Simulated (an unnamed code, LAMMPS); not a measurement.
## Liquid dimethyl carbonate at 300 K (108 atoms): a reference run and its variants

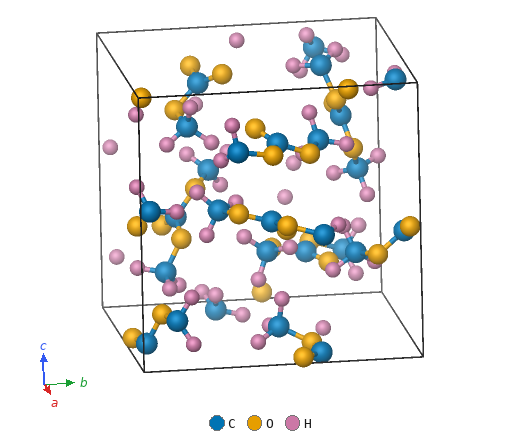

The cell (carbon blue, oxygen orange, hydrogen pink). Bonds to atoms that aren't drawn are left out. Some periodic images of atoms are drawn too.

Density of this cell: 1.07 g/cm³. The cell holds 108 atoms: 27 C, 27 O and 54 H. Its edges and angles: a = 10.785 Å, b = 10.785 Å, c = 10.785 Å, α = 90.0°, β = 90.0°, γ = 90.0°. 9 dimethyl carbonate placed at random, at 1.07 g/cm³; overlaps pushed apart, then 10 ps at 400 K with MMFF94 bonds, angles, torsions, charges and radii (Halgren, J. Comput. Chem. 17, 490 (1996)) in harmonic and 12-6 forms. Snapshot after 20 ps at 300 K and fixed volume.

Geometry: as built.

Reference run: Kohn-Sham DFT, PBE+D4, PAW (set soft_2), plane waves (unnamed code), cutoff 420 eV, Γ point, fixed occupations.

- r.m.s. force component: 0.8703 eV/Å
- pressure: 0.8777 GPa
- gap (highest filled to lowest empty level): 5.263 eV
- SCF cycles: 10
- time: 13 s on 4 threads of Arm Neoverse V2, shared host

Q: Estimate how much each variant changes the results, and its time and memory.
- k-mesh 2×2×2
- cutoff 500 eV
- support functions low
- cutoff 300 eV
- accuracy high
- rPW86 exchange with PBE correlation+rVV10
- charge +1 (smearing 0.025 eV, spin polarised)

Each row is set against the plane-wave reference (Kohn-Sham DFT, PBE+D4, PAW (set soft_2), plane waves; r.m.s. force component 0.870 eV/Å). Energies are set beside the reference only for runs with its functional, potentials and electron count. The program adds a Pulay correction for the finite basis to its stress, so pressure follows the cutoff otherwise than in a code without one. Times are for 4 threads of Arm Neoverse V2, shared host. The reference's time includes grids, which some other runs skip.

| run | Δ force, r.m.s. (meV/Å) | share of r.m.s. force (%) | Δ energy (meV/atom) | Δ pressure (GPa) | Δ gap (eV) | cycles | time | host memory (GiB) |
| --- | --- | --- | --- | --- | --- | --- | --- | --- |
| reference | - | - | - | - | - | 10 | 13 s | 1.3 |
| k-mesh 2×2×2 | 1.19 | 0.137 | -0.153 | 6.0e-4 | 3.0e-4 | 10 | 93 s | 6.6 |
| cutoff 500 eV | 4.20 | 0.482 | -3.31 | -0.0185 | 6.0e-4 | 10 | 14 s | 1.6 |
| support functions low | 6.26 | 0.719 | -4.79 | -0.0337 | 3.0e-4 | 12 | 77 s | 2.2 |
| cutoff 300 eV | 119 | 13.7 | 167 | 0.997 | -0.0164 | 10 | 8.2 s | 0.89 |
| accuracy high | 0.01 | 0.0012 | 0 | 0 | 0 | 12 | 14 s | 1.5 |
| rPW86 exchange with PBE correlation+rVV10 | 126 | 14.4 | - | 0.566 | -0.240 | 10 | 20 s | 1.6 |
| charge +1 (smearing 0.025 eV, spin polarised) | 107 | 12.3 | - | - | - | 45 | 52 s | 2.0 |

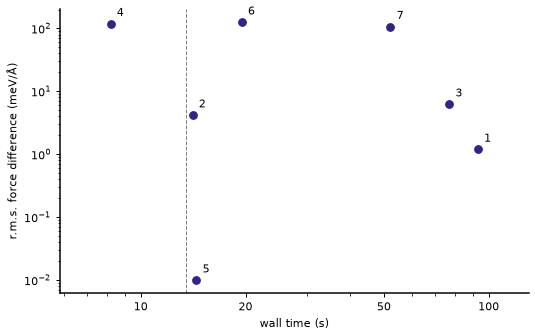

Force difference from the reference against wall time; the dashed line marks the reference's time. Points: 1 k-mesh 2×2×2; 2 cutoff 500 eV; 3 support functions low; 4 cutoff 300 eV; 5 accuracy high; 6 rPW86 exchange with PBE correlation+rVV10; 7 charge +1 (smearing 0.025 eV, spin polarised).

The change to rPW86 exchange with PBE correlation+rVV10 moves the forces by 126 meV/Å r.m.s. (14 %). Among numerical settings the force difference runs from 0.01 meV/Å (accuracy high) to 119 meV/Å (cutoff 300 eV). At 108 atoms the run with support functions low takes roughly 5.7 times the time of plane waves (whose run also made extra analyses, so the like-for-like ratio is larger), in 12 SCF cycles against 10. Differences between support functions and plane waves include what basis error the plane-wave run still has. 

[Hosts, paths, dates, database ids (printed as entryN), source tags and the programs' standing remarks are cut or masked in the printed files.]

[The MMFF94 radii named for the starting cell were scaled by 0.96; in molecules described by MMFF94, hydrogen bound to N, O or S took a small fixed 12-6 site in their place.]
